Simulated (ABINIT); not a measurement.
# Excitons of GaAs (F-43m): kernels and approximations, part 4 of 4

Aim: the absorption spectrum of GaAs (F-43m) with electron-hole interaction, and what each part of the kernel does.

ABINIT 10.8.3; PBE and many-body steps on it, plane waves. Known limits of the many-body steps: not at the basis limit; screening runs away on this mesh; no spin-orbit coupling; coarse k mesh; bindings not settled in the k mesh.

So far. Step 14 (k mesh (12×12×12)): The lowest state lies at 1.126 eV, 0.007 eV under the direct gap. Step 15 (Triplet (no exchange term)): The lowest triplet lies at 1.099 eV; without spin-orbit coupling triplets are dark, so no spectrum is read.

## 16. First band above the last

Level of this step: Bethe-Salpeter equation on PBE with a scissors shift, plane waves, norm-conserving pseudopotentials (ABINIT).

The input, run.abi:

```
acell 3*1.0 Angstrom
rprim 
  0.000000000000 2.826850000000 2.826850000000
  2.826850000000 0.000000000000 2.826850000000
  2.826850000000 2.826850000000 0.000000000000
ntypat 2
znucl 31 33
natom 2
typat 1 2
xred 
  0.000000000000 0.000000000000 0.000000000000
  0.250000000000 0.250000000000 0.250000000000
pp_dirpath "pseudos"
pseudos "Ga.upf, As.upf"
ecut 45
ngkpt 4 4 4
nshiftk 1
shiftk 0 0 0
kptopt 1
chksymbreak 0
istwfk *1
occopt 1
irdwfk 1
optdriver 99
bs_calctype 1
mbpt_sciss 0.625 eV
bs_loband 25
nband 24
bs_exchange_term 1
bs_coulomb_term 11
bs_coupling 0
bs_algorithm 1
bs_freq_mesh 0 4 0.05 eV
zcut 0.15 eV
ecuteps 3
ecutwfn 22.5
inclvkb 2
irdscr 1
indata_prefix "in"
outdata_prefix "out"
tmpdata_prefix "tmp"
```

Command:

```
$ OMP_NUM_THREADS=1 mpirun -n 4 abinit run.abi > log
```

Numbers of over 12 decimals in the logs are rounded to 6 here.

Log:

```text
.Version 10.8.3 of ABINIT. v10.8.2 released Aug 2026.

 Symmetries : space group F-4 3 m (#216); Bravais cF (face-center cubic)
================================================================================
 Values of the parameters that define the memory need of the present run
     intxc =       0    ionmov =       0      iscf =       7    lmnmax =       6
     lnmax =       6     mgfft =      36  mpssoang =       3    mqgrid =    3001
     natom =       2  nloc_mem =       1    nspden =       1   nspinor =       1
    nsppol =       1      nsym =      24    n1xccc =    2501    ntypat =       2
    occopt =       1   xclevel =       2
-    mband =          24        mffmem =           1         mkmem =           2
       mpw =        1588          nfft =       46656          nkpt =           8
================================================================================
  Rough estimation (10% accuracy) of disk space for files :
================================================================================

--------------------------------------------------------------------------------
------------- Echo of variables that govern the present computation ------------
--------------------------------------------------------------------------------
 -outvars: echo values of preprocessed input variables --------
            acell      1.8897261259E+00  1.8897261259E+00  1.8897261259E+00 Bohr

     bs_algorithm           1
     bs_freq_mesh      0.00000000E+00  1.46997289E-01  1.83746611E-03 Hartree
        bs_loband          25
      chksymbreak           0
             ecut      2.25000000E+01 Hartree
          ecuteps      3.00000000E+00 Hartree
          ecutwfn      2.25000000E+01 Hartree
-          fftalg         312
           irdscr           1
[...]
Together with 24 symmetry operations and time-reversal symmetry
 yields    64 points in the full Brillouin Zone.

 vcoul_init : cutoff-mode = AUXILIARY_FUNCTION
 q-points for optical limit:   1
     1)      0.000010    0.000020    0.000030
 setmesh: FFT mesh size selected  =    24x   24x   24
          total number of points  =        13824

 ==== Fundamental parameters for the solution of the Bethe-Salpeter equation: ====
 Algorithm: Direct diagonalization.
 Dimension of the v, W matrices,  npweps  = 65
 Cutoff for the wavefunctions,    npwwfn  = 1471
 Number of k-points in the IBZ,   nkibz   = 8
 Highest empty band included,     nband   = 24
 === Spin UP ===
 Number of resonant transitions          0
 Lowest occupied state                   25
 Highest occupied state                  22
 Lowest unoccupied state                 23
 Highest unoccupied state                24
 Minimum frequency [eV]           Emin    =   0.00
 Maximum frequency [eV]           Emax    =   4.00
 Frequency step [eV]              dE      =   0.05
 Lorentzian broadening [eV]       eta     =   0.15
 RPA L0 with KS energies and KS wavefunctions
 Scissors operator energy [eV] =          0.62
 Local fields effects (v term) included
 Excitonic effects (W term) included
 Full W_GG' included
 W is read from an external SCR file
 Resonant-only calculation (Hermitian case)

 Calculating epsilon_Macro(q-->0,w), along the following directions:
 q = (  0.981728  0.000000  0.000000) [r.l.u.]
 q = (  0.000000  0.981728  0.000000) [r.l.u.]
 q = (  0.000000  0.000000  0.981728) [r.l.u.]
 q = (  0.000000  0.850201  0.850201) [r.l.u.]
 q = (  0.850201  0.000000  0.850201) [r.l.u.]
 q = (  0.850201  0.850201  0.000000) [r.l.u.]
 Number of electrons calculated from density =   43.3868; Expected =   44.0000
 average of density, n =  0.142306
 r_s =    1.1882
 omega_plasma =   36.3887 [eV]

. Writing resonant excitonic Hamiltonian on file out_BSR; file size=   0.00 [Gb].

--- !ERROR
message: |
    Wrong number of transitions: my_hsize= 0

--- !ERROR
message: |
    Wrong number of transitions: my_hsize= 0

--- from the log ---
Wrong number of transitions: my_hsize= 0
```

Wall time 2.7 s (4 MPI ranks of Arm Neoverse V1, shared host); peak memory 0.11 GiB.

The run stopped with an error after 2.7 s.

The program's words: Wrong number of transitions: my_hsize= 0

The fault put into this input: a window without a filled band.

## 17. The runs together

Times are wall times on 4 MPI ranks of Arm Neoverse V1, shared host, good to a factor of about two.

| run | mesh | transitions | broadening (eV) | direct gap (eV) | lowest state (eV) | binding (eV) | mesh cell's term (eV) | tallest peak (eV) | height | time |
| --- | --- | --- | --- | --- | --- | --- | --- | --- | --- | --- |
| excitons | 4×4×4 | 384 | 0.1 | 1.133 | 1.122 | 0.011 | 0.020 | 1.10 | 343 | 7.5 s |
| model screening | 4×4×4 | 192 | 0.1 | 1.133 | 1.127 | 0.006 | 0.020 | 1.15 | 321 | 4.5 s |
| k mesh (6×6×6) | 6×6×6 | 648 | 0.1 | 1.133 | 1.123 | 0.010 | 0.014 | 1.10 | 94.9 | 19 s |
| k mesh (8×8×8) | 8×8×8 | 1536 | 0.1 | 1.133 | 1.124 | 0.009 | 0.010 | 1.10 | 40.0 | 84 s |
| k mesh (10×10×10) | 10×10×10 | 3000 | 0.1 | 1.133 | 1.125 | 0.007 | 0.008 | 2.75 | 27.4 | 5.9 min |
| k mesh (12×12×12) | 12×12×12 | 5184 | 0.1 | 1.133 | 1.126 | 0.007 | 0.007 | 2.75 | 20.1 | 21 min |
| triplet (no exchange term) | 4×4×4 | 384 | 0.1 | 1.133 | 1.099 | 0.034 | 0.020 | - | - | 7.5 s |

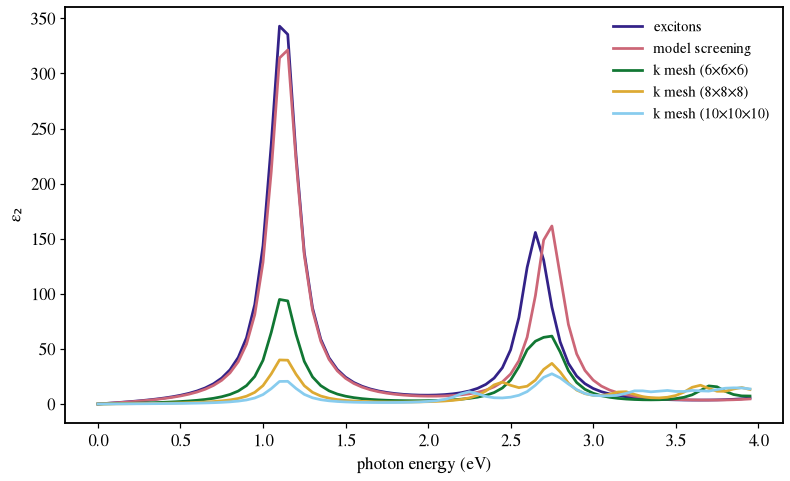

The spectra of the runs.

## 18. Results

- excitons: lowest state 1.122 eV (not settled in the k mesh)
- model screening: lowest state 1.127 eV (not settled in the k mesh)
- k mesh (6×6×6): lowest state 1.123 eV (not settled in the k mesh)
- k mesh (8×8×8): lowest state 1.124 eV (not settled in the k mesh)
- k mesh (10×10×10): lowest state 1.125 eV (not settled in the k mesh)
- k mesh (12×12×12): lowest state 1.126 eV (not settled in the k mesh)
- triplet (no exchange term): lowest state 1.099 eV (not settled in the k mesh)

What this shows: On the 4×4×4 mesh the lowest exciton lies at 1.122 eV, 0.011 eV below the direct gap; one cell of the mesh carries a screened Coulomb term of 0.02 eV, so this binding is not shown settled. Between the two densest meshes the binding falls by 0.72 of the fall in the mesh cell's term (the screened Coulomb energy of a charge repeated on the supercell that the mesh stands for). The binding is still 1.0 times that term, so the mesh does not resolve the exciton and no limit can be drawn. Model screening, against «excitons (4×4×4)»: the lowest state stays within 0.01 eV (keys changed: nband, bs_coulomb_term, irdscr, mdf_epsinf and irdden). k mesh (6×6×6), against «model screening (4×4×4)»: the lowest state stays within 0.01 eV (keys changed: ngkpt). k mesh (8×8×8), against «k mesh (6×6×6)»: the lowest state stays within 0.01 eV (keys changed: ngkpt). k mesh (10×10×10), against «k mesh (8×8×8)»: the lowest state stays within 0.01 eV (keys changed: ngkpt). k mesh (12×12×12), against «k mesh (10×10×10)»: the lowest state stays within 0.01 eV (keys changed: ngkpt). Triplet (no exchange term), against «excitons (4×4×4)»: the lowest state moves by −0.024 eV (keys changed: bs_exchange_term). Triplets are dark. Lines within a few meV of each other can be one level split by numerical noise, or distinct levels. Screening is static and electronic alone, and only transitions inside the band window count. The 4×4×4 mesh is coarse for this cell, which bears on the long-range parts of exchange and screening. The many-body steps are scalar-relativistic: spin-orbit coupling is not in them.

[Paths, hosts, dates, memory and timing lines, banners, echoed tables and standing remarks are left out of the program output.]

[Logs are printed without paths, hosts, clocks, repeated set-up lines and the standing remarks that a program may print on its own settings, such as how far it seeks lower states.]

[Runs of the session that timed out or met a known fault of the program may be left out.]

[Hosts, paths, dates, database ids (printed as entryN), source tags and the programs' standing remarks are cut or masked in the printed files.]

[G0W0 gaps are taken among the corrected bands and points alone; a level outside them can change the order at an edge.]

[Where the unnamed code stands beside ABINIT at settings called matched, ABINIT's density can come from a denser mesh and the files from another edition; pairs whose starting gaps differed by over 0.03 eV were left out, so agreement reads better than it is.]
